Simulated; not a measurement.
# Vibrational modes of RuB₂

RuB₂, orthorhombic, space group Pmmn (No. 59). The arrows show how the atoms move in three of the vibrations at the zone centre; half a period later all arrows turn round. Modes computed with PBEsol by linear response, at the computed lattice constants.

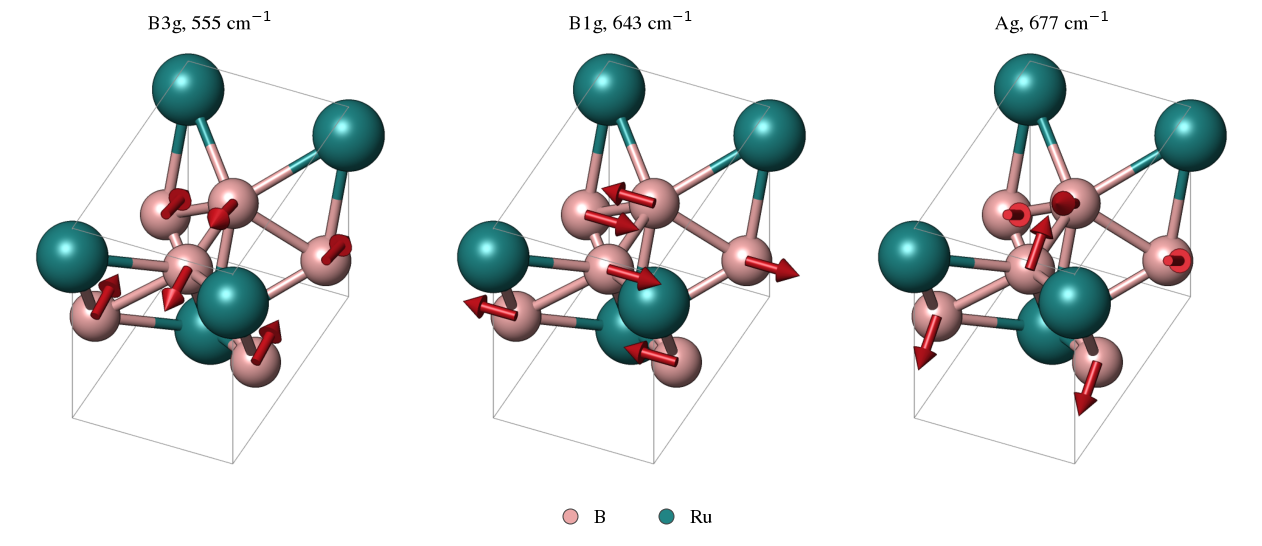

- The B3g mode at 555 cm⁻¹: B has 98 % of the kinetic energy.
- The B1g mode at 643 cm⁻¹: the Ru atoms stay at rest and the B atoms move.
- The Ag mode at 677 cm⁻¹: B has 98 % of the kinetic energy.

Measured cost: 5.5 s on 1 × NVIDIA GB200 with 16 threads of Arm Neoverse V2, shared host (DFPT phonons, PBEsol, B2Ru, 6 atoms, k-mesh 12×8×12, cutoff 420 eV).
